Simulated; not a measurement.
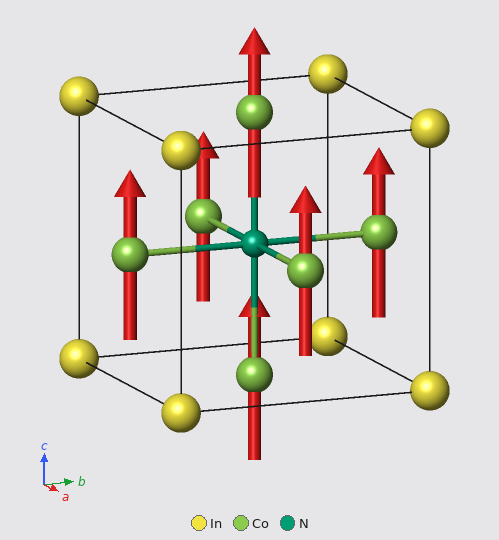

The figure gives a ball-and-stick picture of the atoms, viewed slightly off an axis. Atoms at the boundary of the simulation cell (the box) are drawn once for each face, edge or corner they touch. Arrows are the site magnetic moments above 0.25 μB (those induced on non-metal atoms are left out); longer means larger, and red and blue are up and down (without spin-orbit coupling the axis itself is arbitrary).

This is the state reached for InCo₃N. Calculation details: DFT PBEsol, scalar-relativistic, plane waves, PAW; a 420 eV plane-wave basis, a 10×10×10 grid in reciprocal space, Gaussian smearing of 0.1 eV, collinear spins.

Question: What is the magnetic arrangement?

Answer: Ferromagnetic (within this cell). Site moments: 3 Co +0.8 μB. The net spin moment of the whole cell is 2.6 μB.

The structure was taken from a structure listed in the Materials Project. The structure drawn was relaxed with the program, DFT PBEsol, scalar-relativistic, plane waves, PAW.

The PBEsol cell relaxation behind this (5 atoms in its input) took 91 s of wall time on one thread of Intel Xeon 6975P-C (Granite Rapids), with a peak memory of 0.59 GiB. The host was shared with other jobs. The program was a development build.
